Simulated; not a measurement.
**Al5Co2: one candidate structure**

Aim: relax Al5Co2 from this start, structure listed in a database for this formula (P6_3/mmc, No. 194), and see where it ends.

Computed with an electronic-structure code (DFT PBE, scalar-relativistic, plane waves, PAW, unless a step's input says otherwise).

**1. The structure to begin with**

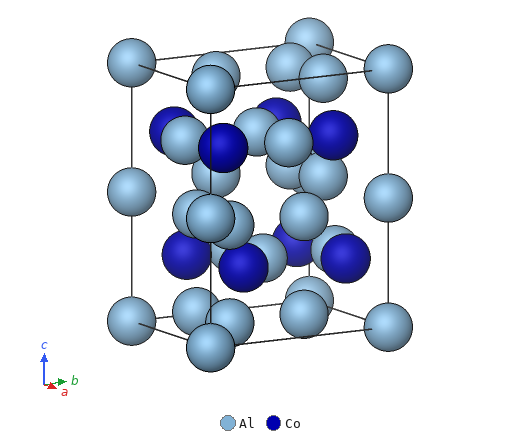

The starting structure, seen slightly off an axis (aluminium light blue, cobalt blue). Atoms on the faces are drawn again on the opposite ones.

Coordinates:

```xyz
28
Lattice="7.6047 0.0000 0.0000 -3.8024 6.5859 0.0000 0.0000 0.0000 7.5140" Properties=species:S:1:pos:R:3 pbc="T T T"
Al    0.0000    0.0000    0.0000
Al    0.0000    0.0000    3.7570
Al    0.0000    6.1661    1.8785
Al    2.2648    3.0830    5.6355
Al    5.3400    3.0830    5.6355
Al   -1.5376    3.5029    1.8785
Al    1.5376    3.5029    1.8785
Al    3.8024    0.4198    5.6355
Al    0.0000    2.5548    7.0569
Al    5.3922    1.2774    3.2999
Al    2.2125    1.2774    3.2999
Al    1.5899    5.3085    7.0569
Al   -1.5899    5.3085    7.0569
Al    3.8024    4.0311    0.4571
Al    5.3922    1.2774    0.4571
Al    3.8024    4.0311    3.2999
Al    2.2125    1.2774    0.4571
Al    1.5899    5.3085    4.2141
Al    0.0000    2.5548    4.2141
Al   -1.5899    5.3085    4.2141
Co    0.0000    4.3906    5.6355
Co    3.8024    2.1953    1.8785
Co    0.0000    1.6727    1.8785
Co    6.1562    0.8363    5.6355
Co    1.4486    0.8363    5.6355
Co    2.3538    5.7496    1.8785
Co   -2.3538    5.7496    1.8785
Co    3.8024    4.9132    5.6355
```

**2. Probe: one point at the start**

File input.yaml:

```yaml
crystal:
  lattice:
    - [7.6047405888, 0.0, 0.0]
    - [-3.8023702944, 6.5858985391, 0.0]
    - [0.0, 0.0, 7.51398438]
  atoms:
    - { symbol: Al, position: [0.0, 0.0, 0.0] }
    - { symbol: Al, position: [0.0, 0.0, 0.5] }
    - { symbol: Al, position: [0.46812756, 0.93625512, 0.25] }
    - { symbol: Al, position: [0.53187244, 0.46812756, 0.75] }
    - { symbol: Al, position: [0.93625512, 0.46812756, 0.75] }
    - { symbol: Al, position: [0.06374488, 0.53187244, 0.25] }
    - { symbol: Al, position: [0.46812756, 0.53187244, 0.25] }
    - { symbol: Al, position: [0.53187244, 0.06374488, 0.75] }
    - { symbol: Al, position: [0.19395946, 0.38791893, 0.93916405] }
    - { symbol: Al, position: [0.80604054, 0.19395946, 0.43916405] }
    - { symbol: Al, position: [0.38791893, 0.19395946, 0.43916405] }
    - { symbol: Al, position: [0.61208107, 0.80604054, 0.93916405] }
    - { symbol: Al, position: [0.19395946, 0.80604054, 0.93916405] }
    - { symbol: Al, position: [0.80604054, 0.61208107, 0.06083595] }
    - { symbol: Al, position: [0.80604054, 0.19395946, 0.06083595] }
    - { symbol: Al, position: [0.80604054, 0.61208107, 0.43916405] }
    - { symbol: Al, position: [0.38791893, 0.19395946, 0.06083595] }
    - { symbol: Al, position: [0.61208107, 0.80604054, 0.56083595] }
    - { symbol: Al, position: [0.19395946, 0.38791893, 0.56083595] }
    - { symbol: Al, position: [0.19395946, 0.80604054, 0.56083595] }
    - { symbol: Co, position: [0.33333333, 0.66666667, 0.75], spin: 3.0 }
    - { symbol: Co, position: [0.66666667, 0.33333333, 0.25], spin: 3.0 }
    - { symbol: Co, position: [0.12698802, 0.25397605, 0.25], spin: 3.0 }
    - { symbol: Co, position: [0.87301198, 0.12698802, 0.75], spin: 3.0 }
    - { symbol: Co, position: [0.25397605, 0.12698802, 0.75], spin: 3.0 }
    - { symbol: Co, position: [0.74602395, 0.87301198, 0.25], spin: 3.0 }
    - { symbol: Co, position: [0.12698802, 0.87301198, 0.25], spin: 3.0 }
    - { symbol: Co, position: [0.87301198, 0.74602395, 0.75], spin: 3.0 }
basis:
  ecutwfc: 420
kpoints:
  mp_grid: { grid: [3, 3, 4] }
hamiltonian:
  xc: pbe
scf:
  occupations: { method: gaussian, width: 0.1 }
  lower_state_search: "off"
output:
  forces: true
  stress: true
  eigenvalues: true
  populations: true
magnetization:
  spin_polarized: true
```

The run is started by

```bash
dft run input.yaml --threads 4 --pin off --max-ram 10240MiB --backend cpu --events-out ev --progress --plain --runs-dir out
```

The log of the run (excerpt; [...] marks lines left out):

```text
[...]
SCF converged after 18 iterations
Magnetization: -0.0000 μB (98.0000 up, 98.0000 down)
Absolute magnetization: 0.0000 μB (∫|ρ↑−ρ↓|, with the PAW one-centre terms)
Spin contamination: 0.0000 ħ² per cell (⟨S²⟩ above its minimum at these occupations)
[...]
Free energy (F): -51771.804253 eV
[...]
E sigma→0 (E₀):  -51771.797528 eV
Entropy (-TS):   -0.013450 eV (-0.480 meV/atom)
Fermi energy:    11.254713 eV
[...]
--- Forces (eV/Å), atoms counted from 1 ---
  atom   1  Al    -0.00000000     0.00000000     0.00000000
  atom   2  Al    -0.00000000     0.00000000     0.00000000
  atom   3  Al     0.00000000    -0.09758151    -0.00000000
[...]
     6     Al      2.9919    -0.0000
     7     Al      2.9919    -0.0000
     8     Al      3.0578     0.0000
     9     Al      3.0578     0.0000
    10     Al      3.0578     0.0000
    11     Al      3.0578     0.0000
    12     Al      3.0578     0.0000
    13     Al      3.0578     0.0000
    14     Al      3.0578     0.0000
    15     Al      3.0578     0.0000
    16     Al      3.0578     0.0000
    17     Al      3.0578     0.0000
    18     Al      3.0578     0.0000
    19     Al      3.0578     0.0000
    20     Co     16.7515    -0.0000
    21     Co     16.7515    -0.0000
    22     Co     16.6293     0.0000
    23     Co     16.6293     0.0000
    24     Co     16.6293     0.0000
    25     Co     16.6293     0.0000
    26     Co     16.6293     0.0000
    27     Co     16.6293     0.0000
  spilling = 0.008922 (of n_electrons = 196.000000)
```

Wall time 36 s (4 threads of Arm Neoverse V2, shared host); peak memory 1.8 GiB.

Site by site:

```
atom  Löwdin electrons
 Al1              3.16
 Al2              3.16
 Al3              2.99
 Al4              2.99
 Al5              2.99
 Al6              2.99
 Al7              2.99
 Al8              2.99
 Al9              3.06
Al10              3.06
Al11              3.06
Al12              3.06
Al13              3.06
Al14              3.06
Al15              3.06
Al16              3.06
Al17              3.06
Al18              3.06
Al19              3.06
Al20              3.06
Co21             16.75
Co22             16.75
Co23             16.63
Co24             16.63
Co25             16.63
Co26             16.63
Co27             16.63
Co28             16.63
```

The Löwdin counts miss 1.75 of the 196 electrons, which the atomic orbitals do not span, so they are no charges.

From the probe: pressure 4.1 GPa, largest force 0.10 eV/Å, gap on this mesh none (metal). With stress or forces this large, a rough relaxation on a coarse mesh goes ahead of the careful one.

**3. A loose first relaxation**

Edit input.yaml of step 2 so:

```diff
@@ -26,10 +26,10 @@
     - { symbol: Al, position: [0.19395946, 0.80604054, 0.56083595] }
-    - { symbol: Co, position: [0.33333333, 0.66666667, 0.75], spin: 3.0 }
-    - { symbol: Co, position: [0.66666667, 0.33333333, 0.25], spin: 3.0 }
-    - { symbol: Co, position: [0.12698802, 0.25397605, 0.25], spin: 3.0 }
-    - { symbol: Co, position: [0.87301198, 0.12698802, 0.75], spin: 3.0 }
-    - { symbol: Co, position: [0.25397605, 0.12698802, 0.75], spin: 3.0 }
-    - { symbol: Co, position: [0.74602395, 0.87301198, 0.25], spin: 3.0 }
-    - { symbol: Co, position: [0.12698802, 0.87301198, 0.25], spin: 3.0 }
-    - { symbol: Co, position: [0.87301198, 0.74602395, 0.75], spin: 3.0 }
+    - { symbol: Co, position: [0.33333333, 0.66666667, 0.75] }
+    - { symbol: Co, position: [0.66666667, 0.33333333, 0.25] }
+    - { symbol: Co, position: [0.12698802, 0.25397605, 0.25] }
+    - { symbol: Co, position: [0.87301198, 0.12698802, 0.75] }
+    - { symbol: Co, position: [0.25397605, 0.12698802, 0.75] }
+    - { symbol: Co, position: [0.74602395, 0.87301198, 0.25] }
+    - { symbol: Co, position: [0.12698802, 0.87301198, 0.25] }
+    - { symbol: Co, position: [0.87301198, 0.74602395, 0.75] }
 basis:
@@ -37,3 +37,3 @@
 kpoints:
-  mp_grid: { grid: [3, 3, 4] }
+  mp_grid: { grid: [3, 3, 2] }
 hamiltonian:
@@ -47,4 +47,6 @@
   eigenvalues: true
-  populations: true
-magnetization:
-  spin_polarized: true
+relax:
+  adjacent_minimum: "off"
+  f_tol: 0.04
+  max_steps: 70
+  cell: { stress_tol: 0.4 }
```

The run is started by

```bash
dft run input.yaml --threads 4 --pin off --max-ram 10240MiB --backend cpu --events-out ev --progress --plain --runs-dir out
```

The log of the run:

```text
Warning: RAYON_NUM_THREADS=4 ignored (pool sized by the plan → 4); use --threads N
Engine: dft, aarch64-unknown-linux-gnu
Pseudopotentials: kind: paw
Pseudopotential: Al, paw, valence charge 3, recommended cutoff 420 eV (normal), Al.paw
Pseudopotential: Co, paw, valence charge 17, recommended cutoff 420 eV (normal), Co.paw
Functional definition: PBE
  parameter kappa = 0.804
  parameter beta = 0.06672455060314922
  exchange = pbe_x(kappa = kappa, mu = beta*pi^2/3)
  correlation = pbe_c(beta = beta)
Crystal: 28 atoms, lattice volume = 376.331 Å³
Basis set: ecut = 420 eV, 7363 PW (Γ), exchange–correlation on 108×108×108 points (8 copies of the dense FFT grid, shifted against one another)
Bands: 126, of which v1, the nominal top of the filled ones, is band 98 counted from 1 (97 counted from 0)
Symmetry: 24 space group operations
Space group: P63/mmc (ITA 194), of the structure as read, at distance tolerance 7.2e-5 Å
k-points: 6 of 18
Non-local potential: Al, projectors of the file, l = 0: 2, l = 1: 2, l = 2: 1
Non-local potential: Co, projectors of the file, l = 0: 3, l = 1: 2, l = 2: 3, l = 3: 1
PAW form: soft (Blöchl's): semilocal exchange-correlation on the pseudo side does not see the compensation charge
PAW one-centre angular grid: Al, 110 points (default); XC on 64 Gauss nodes
PAW one-centre angular grid: Co, 590 points (default); XC on 64 Gauss nodes
Initial density: superposition of atomic densities (neutral atoms: chi_scale 0, normalization atom), corrected by the library's trained network
Initial wavefunctions: pseudopotential atomic-orbital guess
Functional: x = pbe(κ = 0.804, μ = 0.2195149727645171), c = pbe(β = 0.06672455060314922)
SCF iter   1: F=—  HF=-51771.712686 eV  |F-HF|=—  |Δ(HF+E_count)|=         —  Δρ=5.78e-3  dr2=1.17e-1  ethr=1.77e-3  ⟨swp⟩=6.8  Hψ=3172  notcnv=0  defer=10
preconditioner: auto → Resta (q_TF=auto, 2.447 Å⁻¹)  ε∞=14.3  [insulator: Δε(μ)=0.240 eV  Ē_g=6.036 eV  σ=0.100 eV  W_gap=0.74  n_scr=82 (ndim 8)  ℏωp=22.0 eV  f_vac=0.000  D(μ)=6.39/eV (n_scr^D=28)  ε∞_Penn≈14.3]
SCF iter   2: F=—  HF=-51771.711834 eV  |F-HF|=—  |Δ(HF+E_count)|=   8.52e-4  Δρ=3.12e-3  dr2=3.61e-2  ethr=5.96e-5  ⟨swp⟩=1.2  Hψ=871  notcnv=0  defer=11
SCF iter   3: F=—  HF=-51771.709901 eV  |F-HF|=—  |Δ(HF+E_count)|=   1.93e-3  Δρ=1.60e-3  dr2=6.14e-3  ethr=1.84e-5  ⟨swp⟩=2.0  Hψ=879  notcnv=0  defer=11
SCF iter   4: F=—  HF=-51771.709291 eV  |F-HF|=—  |Δ(HF+E_count)|=   6.09e-4  Δρ=5.11e-4  dr2=7.03e-4  ethr=3.13e-6  ⟨swp⟩=2.0  Hψ=815  notcnv=0  defer=11
SCF iter   5: F=—  HF=-51771.709269 eV  |F-HF|=—  |Δ(HF+E_count)|=   2.22e-5  Δρ=6.69e-5  dr2=2.05e-5  ethr=3.59e-7  ⟨swp⟩=2.0  Hψ=896  notcnv=0  defer=11
SCF iter   6: F=—  HF=-51771.709105 eV  |F-HF|=—  |Δ(HF+E_count)|=   1.64e-4  Δρ=4.34e-5  dr2=5.13e-6  ethr=1.05e-8  ⟨swp⟩=2.0  Hψ=1028  notcnv=0  defer=11
SCF iter   7: F=—  HF=-51771.709105 eV  |F-HF|=—  |Δ(HF+E_count)|=  8.51e-10  Δρ=3.16e-5  dr2=2.47e-6  ethr=2.62e-9  ⟨swp⟩=2.0  Hψ=796  notcnv=0  defer=11
SCF iter   8: F=-51771.709105 eV  HF=-51771.709105 eV  |F-HF|=3.67e-8  |Δ(HF+E_count)|=   2.52e-7  Δρ=3.72e-6  dr2=4.50e-8  ethr=5.10e-11  ⟨swp⟩=9.2  Hψ=3710  notcnv=0
SCF 1 converged in 8 iterations: F = -51771.709105 eV  dr2 = 4.50e-8
relax step   1: F+E_penalty+E_count = -51771.70910468 eV  Δ(F+E_penalty+E_count) = +0.000e0 eV  max|allowed force component| = 8.432e-2 eV/Å  Δτ_max = 0.0000 Å  P = +4.088 GPa  Ω = 376.331 Å³  (8 SCF iters, dr2 threshold 1.00e-7 eV, accepted)
[... 14 lines left out ...]
relax step   2: F+E_penalty+E_count = -51771.83260660 eV  Δ(F+E_penalty+E_count) = -1.235e-1 eV  max|allowed force component| = 4.602e-2 eV/Å  Δτ_max = 0.0057 Å  P = +1.020 GPa  Ω = 384.533 Å³  energy of the carried Pulay correction = -4.563e-3 eV  (6 SCF iters, dr2 threshold 2.80e-6 eV, accepted)
[... 12 lines left out ...]
relax step   3: F+E_penalty+E_count = -51771.84114361 eV  Δ(F+E_penalty+E_count) = -8.537e-3 eV  max|allowed force component| = 6.246e-3 eV/Å  Δτ_max = 0.0033 Å  P = +0.039 GPa  Ω = 387.175 Å³  energy of the carried Pulay correction = -6.013e-3 eV  (6 SCF iters, dr2 threshold 2.80e-6 eV, accepted)
[... 12 lines left out ...]
relax step   4: F+E_penalty+E_count = -51771.84822644 eV  Δ(F+E_penalty+E_count) = -7.083e-3 eV  max|allowed force component| = 6.164e-3 eV/Å  Δτ_max = 0.0000 Å  P = +0.074 GPa  Ω = 387.175 Å³  stress off target by 1.05e-1 GPa  SCF on the basis re-selected at this cell (its energy is not comparable with the rows above)  (6 SCF iters)
basis re-selected at this cell: Δ(F+E_penalty+E_count) = -7.083e-3 eV, ΔP = +0.035 GPa vs the last step (what re-selecting the basis moved, of the pressure what is left beyond the Pulay correction that the steps carried, after the strain that the cell walked since its last selection, with what the two solves' SCF thresholds leave and, on support functions, any second-order correction that the steps lacked; it is no measure of the basis error at this ecutwfc). This SCF's stress stands 1.05e-1 GPa from its target on what of the cell is left free (relax.cell.stress_tol is 4.00e-1 GPa) and its largest allowed force component is 6.16e-3 eV/Å (relax.f_tol is 4.00e-2 eV/Å): within both
SCF converged after 6 iterations
Free energy (F): -51771.848226 eV
Harris-Foulkes:  -51771.848226 eV  (|F-HF|=4.80e-10)
Internal energy: -51771.816936 eV  (E = F + TS)
E sigma→0 (E₀):  -51771.832581 eV
Entropy (-TS):   -0.031291 eV (-1.118 meV/atom)
Fermi energy:    10.898792 eV
--- Per-component energies (eV) ---
  E_band       = -2603.446728
  E_kinetic    = 4146.607277
  E_local      = -36363.811701  (includes V_loc(G=0)·N_el)
  E_nonlocal   = 3841.385222
  E_hartree    = 16015.462440
  E_xc         = -2086.072624
  E_vxc        = -2246.516250  (∫ρ·V_xc dr)
  E_paw        = -21484.258062  (= ΣΔE_a)
  E_vpaw       = -4012.032981  (= ΣTr[D̂ρ^β])
  E_aug_tail   = 0.000581  (compensation charges beyond the density's cutoff)
  E_ewald      = -15841.130068
  E_smearing   = -0.031291  (= −TS)
  E_closure    = 0.000000  (closes the sum)
  Σ components = -51771.848226   (vs F -51771.848226, Δ=0.00e0)
--- Forces (eV/Å), atoms counted from 1 ---
  atom   1  Al     0.00000000     0.00000000     0.00000000
  atom   2  Al    -0.00000000     0.00000000    -0.00000000
  atom   3  Al     0.00000000     0.00616429     0.00000000
  atom   4  Al    -0.00533844     0.00308215    -0.00000000
  atom   5  Al     0.00533844     0.00308215    -0.00000000
  atom   6  Al    -0.00533844    -0.00308215     0.00000000
  atom   7  Al     0.00533844    -0.00308215     0.00000000
  atom   8  Al     0.00000000    -0.00616429    -0.00000000
  atom   9  Al     0.00000000     0.00392308     0.00505393
  atom  10  Al    -0.00339748     0.00196154     0.00505393
  atom  11  Al     0.00339748     0.00196154     0.00505393
  atom  12  Al    -0.00339748    -0.00196154     0.00505393
  atom  13  Al     0.00339748    -0.00196154     0.00505393
  atom  14  Al    -0.00000000    -0.00392308    -0.00505393
  atom  15  Al    -0.00339748     0.00196154    -0.00505393
  atom  16  Al     0.00000000    -0.00392308     0.00505393
  atom  17  Al     0.00339748     0.00196154    -0.00505393
  atom  18  Al    -0.00339748    -0.00196154    -0.00505393
  atom  19  Al    -0.00000000     0.00392308    -0.00505393
  atom  20  Al     0.00339748    -0.00196154    -0.00505393
  atom  21  Co     0.00000000    -0.00000000    -0.00000000
  atom  22  Co     0.00000000     0.00000000     0.00000000
  atom  23  Co    -0.00000000     0.00520742    -0.00000000
  atom  24  Co    -0.00450976     0.00260371     0.00000000
  atom  25  Co     0.00450976     0.00260371     0.00000000
  atom  26  Co    -0.00450976    -0.00260371    -0.00000000
  atom  27  Co     0.00450976    -0.00260371    -0.00000000
  atom  28  Co     0.00000000    -0.00520742     0.00000000
  max |Σ_I F_I| component: 2.17e-17 eV/Å
--- Stress (GPa, compression-positive) ---
        0.105445       0.000000       0.000000
        0.000000       0.105445      -0.000000
        0.000000      -0.000000       0.011442
  P = ⅓ Tr σ = 0.0741 GPa (0.741 kbar)
--- Band table (eV; the first three rows and the last of 6) ---
  k-point 0: bands = ["-83.8039", "-83.8039", "-83.8025", "-83.8025", "-83.8025", "-83.8025", "-83.6408", "-83.6408", "-47.1503", "-47.1503", "-47.1398", "-47.1393", "-47.1378", "-47.1378", "-47.1376", "-47.1376", "-47.1341", "-47.1341", "-47.1341", "-47.1341", "-47.0429", "-47.0429", "-47.0429", "-47.0429", "-47.0364", "-47.0364", "-46.9710", "-46.9710", "-46.9582", "-46.9582", "-46.9582", "-46.9582", "-0.1652", "2.1595", "2.4503", "2.8361", "2.8361", "3.0212", "3.0212", "3.3007", "3.9120", "4.7592", "4.7592", "5.0483", "5.1679", "5.1679", "5.3163", "5.3163", "5.6362", "5.6362", "5.9233", "6.4909", "6.7060", "7.8278", "7.8777", "7.8777", "7.9846", "8.0862", "8.0862", "8.4255", "8.4263", "8.4357", "8.4357", "8.5534", "8.5564", "8.5564", "8.5891", "8.6930", "8.6930", "8.7942", "8.7942", "8.8174", "8.8174", "8.8406", "8.8406", "9.0323", "9.1066", "9.1492", "9.1492", "9.1556", "9.1556", "9.4388", "9.4434", "9.4669", "9.4985", "9.5277", "9.6495", "9.6495", "9.6770", "9.6770", "9.6801", "9.6801", "9.9048", "9.9048", "10.6517", "10.6517", "10.6904", "11.7721", "11.7721", "11.9792", "12.3293", "12.3831", "12.3831", "12.4080", "12.4080", "12.7071", "13.0217", "13.3899", "13.3899", "13.5717", "13.6587", "13.6587", "13.7370", "13.7370", "13.8065", "13.8065", "14.0240", "14.0912", "14.1248", "14.1248", "14.2732", "14.3041", "14.3041", "14.4261", "14.4261", "14.7694"]
[... 3 lines left out ...]
--- Relaxed structure (3 steps of the walk, 3 accepted, 1 SCFs on fresh bases) ---
  F+E_penalty+E_count = -51771.84822644 eV   max|allowed force component| = 6.164e-3 eV/Å   (the final SCF, on the basis selected at the relaxed cell)
  cell:  # Å, volume = 387.1751 Å³
    - [7.675589789048685, 0.0, 2.02862441079984e-34]
    - [-3.8377948945243423, 6.647255746344602, 1.9137549187499145e-34]
    - [3.3406907962287426e-34, 3.3406907962287426e-34, 7.588453616523814]
  atoms:
    - { symbol: Al, position: [-2.7763467282497063e-20, -9.70110377271264e-21, 1.0306517608223917e-21] }
    - { symbol: Al, position: [-2.776346728249694e-20, -9.701103772712641e-21, 0.5] }
    - { symbol: Al, position: [0.4679243813136894, 0.9358487626273788, 0.25] }
    - { symbol: Al, position: [0.5320756186863106, 0.4679243813136894, 0.75] }
    - { symbol: Al, position: [0.9358487626273788, 0.4679243813136894, 0.75] }
    - { symbol: Al, position: [0.06415123737262124, 0.5320756186863106, 0.25] }
    - { symbol: Al, position: [0.46792438131368935, 0.5320756186863106, 0.25] }
    - { symbol: Al, position: [0.5320756186863106, 0.06415123737262124, 0.75] }
    - { symbol: Al, position: [0.19416205247818955, 0.3883241049563791, 0.9393341811020391] }
    - { symbol: Al, position: [0.8058379475218105, 0.19416205247818955, 0.4393341811020391] }
    - { symbol: Al, position: [0.3883241049563791, 0.19416205247818955, 0.4393341811020391] }
    - { symbol: Al, position: [0.611675895043621, 0.8058379475218105, 0.9393341811020391] }
    - { symbol: Al, position: [0.19416205247818957, 0.8058379475218105, 0.9393341811020391] }
    - { symbol: Al, position: [0.8058379475218105, 0.611675895043621, 0.06066581889796088] }
    - { symbol: Al, position: [0.8058379475218105, 0.19416205247818955, 0.06066581889796088] }
    - { symbol: Al, position: [0.8058379475218105, 0.611675895043621, 0.4393341811020391] }
    - { symbol: Al, position: [0.3883241049563791, 0.19416205247818955, 0.06066581889796088] }
    - { symbol: Al, position: [0.611675895043621, 0.8058379475218105, 0.560665818897961] }
    - { symbol: Al, position: [0.19416205247818955, 0.3883241049563791, 0.560665818897961] }
    - { symbol: Al, position: [0.19416205247818957, 0.8058379475218105, 0.560665818897961] }
    - { symbol: Co, position: [0.3333333333333333, 0.6666666666666666, 0.75] }
    - { symbol: Co, position: [0.6666666666666666, 0.3333333333333333, 0.25] }
    - { symbol: Co, position: [0.12738595474749592, 0.25477190949499184, 0.25] }
    - { symbol: Co, position: [0.872614045252504, 0.12738595474749592, 0.75] }
    - { symbol: Co, position: [0.2547719094949919, 0.12738595474749592, 0.75] }
    - { symbol: Co, position: [0.7452280905050083, 0.8726140452525042, 0.25] }
    - { symbol: Co, position: [0.12738595474749598, 0.8726140452525042, 0.25] }
    - { symbol: Co, position: [0.8726140452525041, 0.7452280905050083, 0.75] }
```

Run time: 26 s. Hardware: 4 threads of Arm Neoverse V2, shared host; peak memory 1.5 GiB.

The steps of the relaxation:

```csv
step,E - E(step 1) (eV/cell),largest force component (eV/Å),pressure (GPa),volume (Å³)
1,0.0000,0.0843,4.09,376.33
2,-0.1235,0.0460,1.02,384.53
3,-0.1320,0.0062,0.04,387.18
4,-0.1391,0.0062,0.07,387.18
```

Step 1 is the start. Step 4 repeats the geometry before it on a plane-wave basis chosen anew for that cell, so its energy need not be comparable with the rows above.

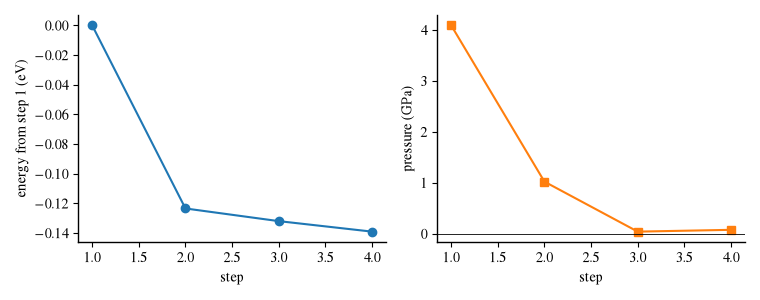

Energy and pressure along the relaxation.

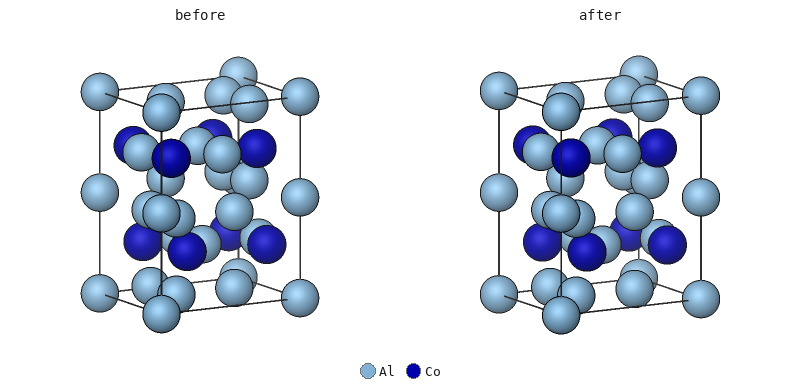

The structure before (left) and after (right) the relaxation, drawn at the same scale. The change is too small to see at this scale.

|  | before | after | change |
| --- | --- | --- | --- |
| a (Å) | 7.605 | 7.676 | +0.9 % |
| b (Å) | 7.605 | 7.676 | +0.9 % |
| c (Å) | 7.514 | 7.588 | +1.0 % |
| volume (Å³/atom) | 13.44 | 13.83 | +2.9 % |
| shortest distance (Å) | 2.322 | 2.343 | +0.9 % |
| space group (0.01 Å) | P6_3/mmc | P6_3/mmc | same |

Forces and stress were held to the start's 24 operations: a distortion of lower symmetry was not tested.

[end of part 1 of 2]
